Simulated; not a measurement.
**Single-point calculation of GaSb**

- system: GaSb (P6₃mc, 4 atoms in the cell)
- method: DFT, PBE, plane waves, PAW, no spin polarisation

The structure derives from a Materials Project entry. Some settings of this run were made unusual or wrong on purpose.

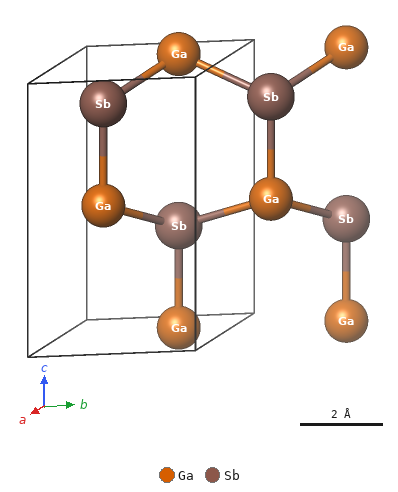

*The structure as given in the input (ball-and-stick view of the cell of the calculation, repeated 1 × 2 × 1, seen slightly off an axis).*

Near neighbours in the crystal (not all of them lie inside the picture): Ga has 4 Sb at 2.55 to 2.56 Å; Sb has 4 Ga at 2.55 to 2.56 Å.

Input:
```yaml
crystal:
  lattice:
    - [4.1537478333, 0.0, 0.0]
    - [-2.0768739167, 3.5972511445, 0.0]
    - [0.0, 0.0, 6.8700304838]
  atoms:
    - { symbol: Ga, position: [0.6666666667, 0.3333333333, 0.5010249346] }
    - { symbol: Ga, position: [0.3333333333, 0.6666666667, 0.0010249346] }
    - { symbol: Sb, position: [0.6666666667, 0.3333333333, 0.8738750654] }
    - { symbol: Sb, position: [0.3333333333, 0.6666666667, 0.3738750654] }
basis:
  ecutwfc: "50 eV"
kpoints:
  mp_grid: { grid: [12, 12, 6] }
hamiltonian:
  xc: pbe
scf:
  occupations: { method: gaussian, width: 0.1 }
  max_iter: 80
output:
  forces: true
  eigenvalues: true
  stress: true
```

Run on 1 thread of Intel Xeon (Sapphire Rapids), 64 GiB of memory available, shared host.

Launched with:
```bash
dft run input.yaml --threads 1 --pin off --max-ram 2560MiB --backend cpu --events-out ev --progress --plain --runs-dir out
```

Output:
```
Warning: basis.ecutwfc = 50 eV is below the records' recommended 420 eV, and the density's cutoff is lower with it unless basis.ecutrho_ratio is high enough to keep the records' density cutoff: compare with a run at a higher cutoff
Engine: dft, x86_64-unknown-linux-gnu
Pseudopotentials: kind: paw
Pseudopotential: Ga, paw, valence charge 13, recommended cutoff 420 eV (normal), Ga.paw
Pseudopotential: Sb, paw, valence charge 15, recommended cutoff 420 eV (normal), Sb.paw
Functional definition: PBE
  parameter kappa = 0.804
  parameter beta = 0.06672455060314922
  exchange = pbe_x(kappa = kappa, mu = beta*pi^2/3)
  correlation = pbe_c(beta = beta)
Crystal: 4 atoms, lattice volume = 102.653 Å³
Basis set: ecut = 50 eV, 97 PW (Γ), exchange–correlation on 20×20×32 points (8 copies of the dense FFT grid, shifted against one another)
Bands: 34, of which v1, the nominal top of the filled ones, is band 28 counted from 1 (27 counted from 0)
Symmetry: 12 space group operations
Space group: P63mc (ITA 186), of the structure as read, at distance tolerance 4.7e-5 Å
k-points: 76 of 864 (time reversal used)
Non-local potential: Ga, projectors of the file, l = 0: 2, l = 1: 2, l = 2: 3, l = 3: 1
Non-local potential: Sb, projectors of the file, l = 0: 2, l = 1: 2, l = 2: 2, l = 3: 2
PAW form: soft (Blöchl's): semilocal exchange-correlation on the pseudo side does not see the compensation charge
PAW one-centre angular grid: Ga, 590 points (default); XC on 64 Gauss nodes
PAW one-centre angular grid: Sb, 590 points (default); XC on 64 Gauss nodes
Initial density: superposition of atomic densities (neutral atoms: chi_scale 0, normalization atom), corrected by the library's trained network
Initial wavefunctions: pseudopotential atomic-orbital guess
Functional: x = pbe(κ = 0.804, μ = 0.2195149727645171), c = pbe(β = 0.06672455060314922)
SCF iter   1: F=—  HF=-19307.499646 eV  |F-HF|=—  |Δ(HF+E_count)|=         —  Δρ=1.86e0  dr2=2.78e3  ethr=1.77e-3  ⟨swp⟩=1.0  Hψ=12564  notcnv=0
automatic band count: the SCF goes on with 40 bands, as 34 were too few: the levels above may hold too much charge
preconditioner: auto → LDOS  [metal: Δε(μ)=0.021 eV  Ē_g=11.771 eV  σ=0.100 eV  W_gap=0.12  n_scr=22 (ndim 8)  ℏωp=27.4 eV  f_vac=0.347  D(μ)=3.62/eV (n_scr^D=22)  β→1.0]
SCF iter   2: F=—  HF=-17844.918785 eV  |F-HF|=—  |Δ(HF+E_count)|=    1.46e3  Δρ=2.34e-1  dr2=5.32e1  ethr=1.77e-3  ⟨swp⟩=7.2  Hψ=17745  notcnv=0  defer=433
SCF iter   3: F=—  HF=-17778.360246 eV  |F-HF|=—  |Δ(HF+E_count)|=    6.66e1  Δρ=2.82e-2  dr2=1.16e0  ethr=1.77e-3  ⟨swp⟩=5.1  Hψ=8988  notcnv=0  defer=449
SCF iter   4: F=—  HF=-17778.383249 eV  |F-HF|=—  |Δ(HF+E_count)|=   2.30e-2  Δρ=7.23e-3  dr2=1.05e-1  ethr=1.77e-3  ⟨swp⟩=2.7  Hψ=5260  notcnv=0  defer=448
SCF iter   5: F=—  HF=-17778.332010 eV  |F-HF|=—  |Δ(HF+E_count)|=   5.12e-2  Δρ=2.00e-3  dr2=7.43e-3  ethr=1.88e-4  ⟨swp⟩=2.4  Hψ=4194  notcnv=0  defer=449
SCF iter   6: F=—  HF=-17778.329370 eV  |F-HF|=—  |Δ(HF+E_count)|=   2.64e-3  Δρ=2.66e-4  dr2=1.52e-4  ethr=1.33e-5  ⟨swp⟩=2.1  Hψ=3826  notcnv=0  defer=448
SCF iter   7: F=—  HF=-17778.329302 eV  |F-HF|=—  |Δ(HF+E_count)|=   6.77e-5  Δρ=5.20e-5  dr2=5.19e-6  ethr=2.71e-7  ⟨swp⟩=2.1  Hψ=4595  notcnv=0  defer=447
SCF iter   8: F=—  HF=-17778.704839 eV  |F-HF|=—  |Δ(HF+E_count)|=   3.76e-1  Δρ=8.35e-5  dr2=6.95e-6  ethr=9.26e-9  ⟨swp⟩=3.7  Hψ=7144  notcnv=0  defer=447
SCF iter   9: F=—  HF=-17778.704839 eV  |F-HF|=—  |Δ(HF+E_count)|=   8.13e-8  Δρ=3.77e-5  dr2=1.55e-6  ethr=9.26e-9  ⟨swp⟩=1.2  Hψ=2655  notcnv=0  defer=447
SCF iter  10: F=-17778.704839 eV  HF=-17778.704839 eV  |F-HF|=1.48e-8  |Δ(HF+E_count)|=   1.93e-7  Δρ=5.49e-6  dr2=3.93e-8  ethr=1.79e-10  ⟨swp⟩=13.1  Hψ=19688  notcnv=0
SCF 1 converged in 10 iterations: F = -17778.704839 eV  dr2 = 3.93e-8
  greatest PAW one-centre occupation: 1.748 electrons in one spin orbital (limit 2), on the Sb atom at site 3 (counted from 0), in its partial waves of l = 0
```

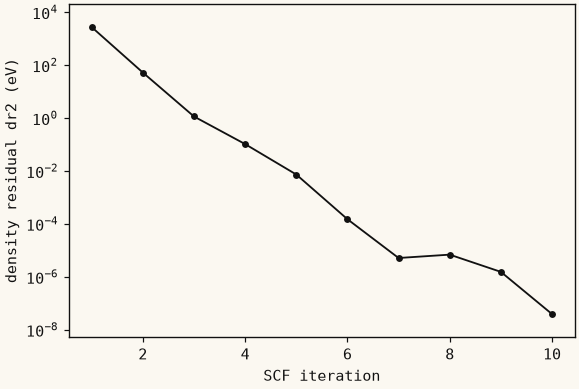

*Convergence of the self-consistent field: density residual dr2 against the SCF iteration.*

The residual falls almost steadily, with no more than small rises.

```
SCF converged after 10 iterations
Free energy (F): -17778.704839 eV
Harris-Foulkes:  -17778.704839 eV  (|F-HF|=1.48e-8)
Internal energy: -17778.693880 eV  (E = F + TS)
E sigma→0 (E₀):  -17778.699360 eV
Entropy (-TS):   -0.010959 eV (-2.740 meV/atom)
Fermi energy:    12.946719 eV
--- Per-component energies (eV) ---
  E_band       = -245.988216
  E_kinetic    = 1321.497984
  E_local      = -2541.706475  (includes V_loc(G=0)·N_el)
  E_nonlocal   = 542.130843
  E_hartree    = 702.210241
  E_xc         = -853.062225
  E_vxc        = -864.001188  (∫ρ·V_xc dr)
  E_paw        = -11770.686481  (= ΣΔE_a)
  E_vpaw       = -95.399948  (= ΣTr[D̂ρ^β])
  E_aug_tail   = -12.925313  (compensation charges beyond the density's cutoff)
  E_ewald      = -5166.152454
  E_smearing   = -0.010959  (= −TS)
  E_closure    = -0.000000  (closes the sum)
  Σ components = -17778.704839   (vs F -17778.704839, Δ=0.00e0)
--- Forces (eV/Å), atoms counted from 1 ---
  atom   1  Ga    -0.00000000     0.00000000    -3.05078579
  atom   2  Ga     0.00000000    -0.00000000    -3.05078579
  atom   3  Sb     0.00000000     0.00000000     3.05887464
  atom   4  Sb    -0.00000000    -0.00000000     3.05887464
  max |Σ_I F_I| component: 1.62e-2 eV/Å
--- Stress (GPa, compression-positive) ---
     -434.118481       0.000000      -0.000000
        0.000000    -434.118481      -0.000000
        0.000000       0.000000    -450.762699
  P = ⅓ Tr σ = -439.6666 GPa (-4396.666 kbar)
--- Band table (eV; the first three rows and the last of 76) ---
  k-point 0: bands = ["-30.2226", "-27.2384", "-25.7340", "-25.3409", "-16.2735", "-16.2735", "-13.8482", "-13.8482", "-10.7135", "-10.4569", "-10.4569", "-10.3723", "-10.3723", "-8.7401", "-8.3128", "-5.2447", "-5.2447", "-4.1320", "-4.1320", "-2.9287", "-1.4524", "-0.9354", "-0.9354", "1.9614", "3.5553", "3.5553", "7.9848", "7.9848", "11.7135", "11.7135", "12.2362", "12.2362", "13.1143", "16.4253", "17.9862", "17.9862", "18.8691", "24.1326", "24.5036", "27.1908"]
  k-point 1: bands = ["-29.0498", "-26.5300", "-24.7830", "-24.5334", "-12.8356", "-12.8356", "-11.6449", "-11.0210", "-11.0210", "-8.8600", "-8.8600", "-8.7762", "-8.7762", "-8.6931", "-8.2589", "-3.5025", "-3.5025", "-2.6678", "-2.1610", "-1.0733", "-1.0733", "-0.3930", "-0.3930", "2.0909", "6.3870", "6.3870", "9.4580", "9.4580", "14.0867", "15.0100", "15.6582", "15.6582", "15.7011", "15.7011", "17.3339", "21.0768", "21.0768", "23.8267", "26.0719", "27.2537"]
  k-point 2: bands = ["-27.4280", "-26.5801", "-24.5958", "-23.7486", "-11.8562", "-10.2718", "-10.2718", "-10.1605", "-10.1605", "-8.7435", "-8.0445", "-6.0831", "-6.0831", "-4.0247", "-4.0247", "-3.3223", "-2.2141", "-2.2141", "-1.1078", "-1.1078", "0.8243", "2.1924", "4.7670", "4.7670", "8.5835", "8.5835", "13.1357", "13.6029", "13.6029", "15.3223", "16.2698", "16.2698", "18.1271", "21.2241", "21.2241", "22.1774", "22.1774", "23.1042", "27.1202", "27.5997"]
  k-point 75: bands = ["-26.2001", "-26.2001", "-24.0764", "-24.0764", "-10.4453", "-10.4453", "-9.5906", "-9.5906", "-9.5575", "-9.5575", "-3.2330", "-3.2330", "-2.1728", "-2.1728", "-1.2550", "-1.2550", "0.6682", "0.6682", "1.2471", "1.2471", "6.2601", "6.2601", "7.4010", "7.4010", "10.2310", "10.2310", "13.2530", "13.2530", "13.3192", "13.3192", "16.8571", "16.8571", "22.9226", "22.9226", "23.6774", "23.6774", "27.3249", "27.3249", "27.6341", "27.6341"]
```

Outcome:

| quantity | value |
| --- | --- |
| outcome | converged |
| space group (tolerance 0.01 Å) | P6₃mc (186) |
| electrons treated | 56 |
| free energy | −17778.7048 eV |
| Fermi energy | 12.947 eV |
| gap on the k-point mesh | none (metallic) |
| pressure | −439.67 GPa |
| largest force (length of the vector) | 3.059 eV/Å |
| wall time | 3.4 s |
| peak memory | 0.36 GiB |

What went wrong:

This input holds a deliberate fault: a cutoff far too low (`basis.ecutwfc`). The plane-wave basis is far from complete, so energies, forces and above all the stress are wrong. The program still converged, but the numbers can't be taken as results for the intended system. Warnings of the run: the cutoff is below the recommended one.
